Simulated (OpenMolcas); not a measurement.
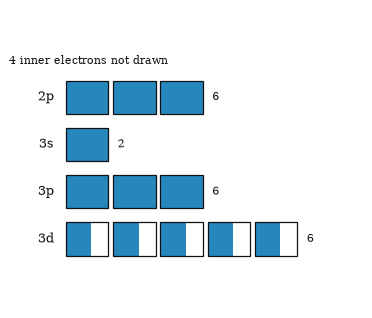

The outer shells of the leading configuration of the lowest level: a box for each of the 2l + 1 orbitals, shaded by the share of the shell that is filled, with the electron count at the right.

**Multiconfigurational calculation, with input and output: Ni⁴⁺**

- system: Ni⁴⁺, among 6 point charges of −1.5 e at 2.05 Å, octahedron (Oh), whose field is part of the energies.
- method: state-averaged SS-CASPT2, IPEA shift 0.25, imaginary shift 0.1 hartree, closed shells 3s 3p correlated, active space 6 electrons in the shell 3d, basis ANO-RCC-VDZP, DKH2 scalar Hamiltonian, spin-orbit coupling by RASSI with atomic mean-field integrals (OpenMolcas)

Summary:

| quantity | value |
| --- | --- |
| outcome | converged; degenerate states are split by up to 222 cm⁻¹ |
| energy of the lowest spin-free term | −1524.59243 hartree |
| energy of the lowest spin-orbit level | −1524.59613 hartree |
| CASPT2 correlation energy | −0.2947 hartree |
| largest spread among components of a term | 221.8 cm⁻¹ |
| lowest reference weight | 0.956 |
| hardware | 1 CPU thread, shared host |
| wall time | 3.2 s |

Remarks:

The components of ¹T1, which symmetry makes degenerate, are split by 222 cm⁻¹ in CASPT2, and those of 11 more by over 50 cm⁻¹. This is an artefact; the levels of such states rest on averages and are uncertain by about as much. Caveats: point charges lack covalency, field too small at true ligand charges; small active space favours high spin, ground spin may be wrong.

Input file:
```
&GATEWAY
Coord
1

Ni 0.0 0.0 0.0
Basis=ANO-RCC-VDZP
Group=XYZ
NoMove
AngMom=0.0 0.0 0.0
AMFI
XField
3 Angstrom 0
2.050000 0.000000 0.000000 -1.500000
0.000000 2.050000 0.000000 -1.500000
0.000000 0.000000 2.050000 -1.500000
&SEWARD
&RASSCF
FileOrb=start.orb
Symmetry=1
Spin=5
nActEl=6 0 0
Inactive=3 6
Ras2=5 0
CIRoot=5 5 1
SDav=5
CIMx=300
Iter=120 100
PrWF=0.3
OrbListing=Nothing
MaxOrb=0
>>> COPY $Project.JobIph JOB001
&RASSCF
FileOrb=start.orb
Symmetry=1
Spin=3
nActEl=6 0 0
Inactive=3 6
Ras2=5 0
CIRoot=45 45 1
SDav=45
CIMx=300
Iter=120 100
PrWF=0.3
OrbListing=Nothing
MaxOrb=0
>>> COPY $Project.JobIph JOB002
&RASSCF
FileOrb=start.orb
Symmetry=1
Spin=1
nActEl=6 0 0
Inactive=3 6
Ras2=5 0
CIRoot=50 50 1
SDav=50
CIMx=300
Iter=120 100
PrWF=0.3
OrbListing=Nothing
MaxOrb=0
>>> COPY $Project.JobIph JOB003
&RASSI
NrOfJobIphs=3 5 45 50
1 2 3 4 5
1 2 3 4 5 6 7 8 9 10 11 12 13 14 15 16 17 18 19 20 21 22 23 24 25 26 27
28 29 30 31 32 33 34 35 36 37 38 39 40 41 42 43 44 45
1 2 3 4 5 6 7 8 9 10 11 12 13 14 15 16 17 18 19 20 21 22 23 24 25 26 27
28 29 30 31 32 33 34 35 36 37 38 39 40 41 42 43 44 45 46 47 48 49 50
IphNames
JOB001
JOB002
JOB003
EJob
SpinOrbit
DIPRint=1.0
SOCoupling=1000.0
Subsets=2
Property=9
'ANGMOM' 1 'ANGMOM' 2 'ANGMOM' 3 'MLTPL  1' 1 'MLTPL  1' 2 'MLTPL  1' 3
'AMFI' 1 'AMFI' 2 'AMFI' 3
SOProperty=3
'ANGMOM' 1 'ANGMOM' 2 'ANGMOM' 3
>>> COPY JOB001 $Project.JobIph
&CASPT2
Multistate=5 1 2 3 4 5
NoMult
Frozen=2 3
IPEA=0.25
Imaginary=0.1
MaxIter=60
WThr=0.0 0.3 0.05
PrWF=0.5
NoMix
>>> COPY JOB002 $Project.JobIph
&CASPT2
Multistate=45 1 2 3 4 5 6 7 8 9 10 11 12 13 14 15 16 17 18 19 20 21 22
23 24 25 26 27 28 29 30 31 32 33 34 35 36 37 38 39 40 41 42 43 44 45
NoMult
Frozen=2 3
IPEA=0.25
Imaginary=0.1
MaxIter=60
WThr=0.0 0.3 0.05
PrWF=0.5
NoMix
>>> COPY JOB003 $Project.JobIph
&CASPT2
Multistate=50 1 2 3 4 5 6 7 8 9 10 11 12 13 14 15 16 17 18 19 20 21 22
23 24 25 26 27 28 29 30 31 32 33 34 35 36 37 38 39 40 41 42 43 44 45 46
47 48 49 50
NoMult
Frozen=2 3
IPEA=0.25
Imaginary=0.1
MaxIter=60
WThr=0.0 0.3 0.05
PrWF=0.5
NoMix
```

The file start.orb holds starting orbitals from an earlier step. A driver script formed the levels outside the program, from RASSI's spin-orbit matrix and the CASPT2 energies (for multi-state variants, the effective Hamiltonian), averaged over the components of each term or state. The log and the time are those of the CASPT2 step.

Output (extracts):
```
--- CASPT2 ---
Orbital specifications:
      -----------------------

      Symmetry species                           1   2
                                                ag  au
      Frozen orbitals                            2   3
      Inactive orbitals                          1   3
      Active orbitals                            5   0
      Secondary orbitals                         7  13
      Deleted orbitals                           0   0
      Number of basis functions                 15  19
Type of calculation                        SS-CASPT2
      Fock operator                              state-specific
      IPEA shift                                 0.25
      Real shift                                 0.00
      Imaginary shift                            0.10
      The input orbitals will be transformed to quasi-canonical
Reference energy:       -1524.2977186617
      E2 (Non-variational):      -0.2946589445
      Shift correction:          -0.0000514840
      E2 (Variational):          -0.2947104286
      Total energy:           -1524.5924290903
      Residual norm:              0.0000004339
      Reference weight:           0.96512
      Contributions to the CASPT2 correlation energy
      Active & Virtual Only:         -0.0844508606
      One Inactive Excited:          -0.1468899930
      Two Inactive Excited:          -0.0633180910
Reference energy:       -1524.2977186617
      E2 (Non-variational):      -0.2946587575
      Shift correction:          -0.0000514578
      E2 (Variational):          -0.2947102152
      Total energy:           -1524.5924288770
      Residual norm:              0.0000004310
      Reference weight:           0.96512
      Contributions to the CASPT2 correlation energy
      Active & Virtual Only:         -0.0844499657
      One Inactive Excited:          -0.1468906403
      Two Inactive Excited:          -0.0633181515
::    CASPT2 Root  1     Total energy:  -1524.59242909
::    CASPT2 Root  2     Total energy:  -1524.59242888
::    CASPT2 Root  3     Total energy:  -1524.59243109
::    CASPT2 Root  4     Total energy:  -1524.58427741
::    CASPT2 Root  5     Total energy:  -1524.58427614
--- CASPT2 ---
Orbital specifications:
      -----------------------

      Symmetry species                           1   2
                                                ag  au
      Frozen orbitals                            2   3
      Inactive orbitals                          1   3
      Active orbitals                            5   0
      Secondary orbitals                         7  13
      Deleted orbitals                           0   0
      Number of basis functions                 15  19
Type of calculation                        SS-CASPT2
      Fock operator                              state-specific
      IPEA shift                                 0.25
      Real shift                                 0.00
      Imaginary shift                            0.10
      The input orbitals will be transformed to quasi-canonical
Reference energy:       -1524.1667346984
      E2 (Non-variational):      -0.2979966665
      Shift correction:          -0.0000509445
      E2 (Variational):          -0.2980476110
      Total energy:           -1524.4647823094
      Residual norm:              0.0000001524
      Reference weight:           0.96487
      Contributions to the CASPT2 correlation energy
      Active & Virtual Only:         -0.0834372161
      One Inactive Excited:          -0.1569163917
      Two Inactive Excited:          -0.0576430588
Reference energy:       -1524.1667346984
      E2 (Non-variational):      -0.2979748879
      Shift correction:          -0.0000509327
      E2 (Variational):          -0.2980258206
      Total energy:           -1524.4647605190
      Residual norm:              0.0000001527
      Reference weight:           0.96488
      Contributions to the CASPT2 correlation energy
      Active & Virtual Only:         -0.0834375132
      One Inactive Excited:          -0.1568945564
      Two Inactive Excited:          -0.0576428182
::    CASPT2 Root  1     Total energy:  -1524.46478231
::    CASPT2 Root  2     Total energy:  -1524.46476052
::    CASPT2 Root  3     Total energy:  -1524.46476458
::    CASPT2 Root  4     Total energy:  -1524.46265632
::    CASPT2 Root  5     Total energy:  -1524.46271690
::    CASPT2 Root  6     Total energy:  -1524.46288826
::    CASPT2 Root  7     Total energy:  -1524.46034481
::    CASPT2 Root  8     Total energy:  -1524.46029541
::    CASPT2 Root  9     Total energy:  -1524.46039477
::    CASPT2 Root 10     Total energy:  -1524.45819029
::    CASPT2 Root 11     Total energy:  -1524.45817895
::    CASPT2 Root 12     Total energy:  -1524.46534551
::    CASPT2 Root 13     Total energy:  -1524.46538783
::    CASPT2 Root 14     Total energy:  -1524.46538082
::    CASPT2 Root 15     Total energy:  -1524.45224625
::    CASPT2 Root 16     Total energy:  -1524.45219695
::    CASPT2 Root 17     Total energy:  -1524.45217150
::    CASPT2 Root 18     Total energy:  -1524.45084529
::    CASPT2 Root 19     Total energy:  -1524.45046605
::    CASPT2 Root 20     Total energy:  -1524.45055583
::    CASPT2 Root 21     Total energy:  -1524.45057644
::    CASPT2 Root 22     Total energy:  -1524.43563925
::    CASPT2 Root 23     Total energy:  -1524.43562437
::    CASPT2 Root 24     Total energy:  -1524.43562197
::    CASPT2 Root 25     Total energy:  -1524.43066247
::    CASPT2 Root 26     Total energy:  -1524.43085860
::    CASPT2 Root 27     Total energy:  -1524.42847179
::    CASPT2 Root 28     Total energy:  -1524.42843223
::    CASPT2 Root 29     Total energy:  -1524.42835756
::    CASPT2 Root 30     Total energy:  -1524.42741586
--- CASPT2 ---
Orbital specifications:
      -----------------------

      Symmetry species                           1   2
                                                ag  au
      Frozen orbitals                            2   3
      Inactive orbitals                          1   3
      Active orbitals                            5   0
      Secondary orbitals                         7  13
      Deleted orbitals                           0   0
      Number of basis functions                 15  19
Type of calculation                        SS-CASPT2
      Fock operator                              state-specific
      IPEA shift                                 0.25
      Real shift                                 0.00
      Imaginary shift                            0.10
      The input orbitals will be transformed to quasi-canonical
Reference energy:       -1524.1045877149
      E2 (Non-variational):      -0.2945117903
      Shift correction:          -0.0000474649
      E2 (Variational):          -0.2945592551
      Total energy:           -1524.3991469700
      Residual norm:              0.0000000757
      Reference weight:           0.96614
      Contributions to the CASPT2 correlation energy
      Active & Virtual Only:         -0.0818686326
      One Inactive Excited:          -0.1557869462
      Two Inactive Excited:          -0.0568562115
Reference energy:       -1524.1019005859
      E2 (Non-variational):      -0.2968060603
      Shift correction:          -0.0000493711
      E2 (Variational):          -0.2968554314
      Total energy:           -1524.3987560172
      Residual norm:              0.0000001154
      Reference weight:           0.96541
      Contributions to the CASPT2 correlation energy
      Active & Virtual Only:         -0.0822026120
      One Inactive Excited:          -0.1591490794
      Two Inactive Excited:          -0.0554543689
::    CASPT2 Root  1     Total energy:  -1524.39914697
::    CASPT2 Root  2     Total energy:  -1524.39875602
::    CASPT2 Root  3     Total energy:  -1524.39854444
::    CASPT2 Root  4     Total energy:  -1524.39844176
::    CASPT2 Root  5     Total energy:  -1524.39741974
::    CASPT2 Root  6     Total energy:  -1524.39746581
::    CASPT2 Root  7     Total energy:  -1524.39746860
::    CASPT2 Root  8     Total energy:  -1524.39325167
::    CASPT2 Root  9     Total energy:  -1524.39294633
::    CASPT2 Root 10     Total energy:  -1524.39287200
::    CASPT2 Root 11     Total energy:  -1524.39128987
::    CASPT2 Root 12     Total energy:  -1524.39173020
::    CASPT2 Root 13     Total energy:  -1524.39153032
::    CASPT2 Root 14     Total energy:  -1524.39579558
::    CASPT2 Root 15     Total energy:  -1524.39311520
::    CASPT2 Root 16     Total energy:  -1524.39340385
::    CASPT2 Root 17     Total energy:  -1524.39412588
::    CASPT2 Root 18     Total energy:  -1524.39170094
::    CASPT2 Root 19     Total energy:  -1524.39186543
::    CASPT2 Root 20     Total energy:  -1524.38461722
::    CASPT2 Root 21     Total energy:  -1524.38482276
::    CASPT2 Root 22     Total energy:  -1524.38481908
::    CASPT2 Root 23     Total energy:  -1524.36722912
::    CASPT2 Root 24     Total energy:  -1524.36488682
::    CASPT2 Root 25     Total energy:  -1524.36492159
::    CASPT2 Root 26     Total energy:  -1524.36486865
::    CASPT2 Root 27     Total energy:  -1524.35689377
::    CASPT2 Root 28     Total energy:  -1524.35689244
::    CASPT2 Root 29     Total energy:  -1524.31678815
::    CASPT2 Root 30     Total energy:  -1524.31434671
```

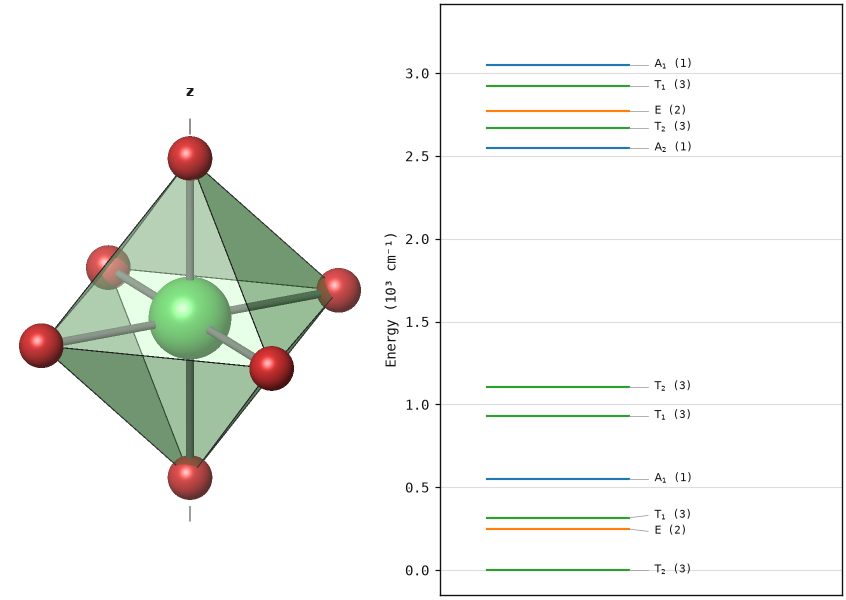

Ni⁴⁺ (3d⁶) among 6 point charges of −1.5 e at 2.05 Å, arranged as: octahedron (Oh), with its levels. Labels give the representation in O, Td, D4 or D3 as the site allows (double group for half-integer spin) where it could be assigned and, in brackets, the degeneracy; spin-free states, where drawn, share the zero of the spin-orbit levels. The ground level is T₂, 3-fold degenerate, 100 % from states of spin multiplicity 5. The next level lies at 248 cm⁻¹ (E).
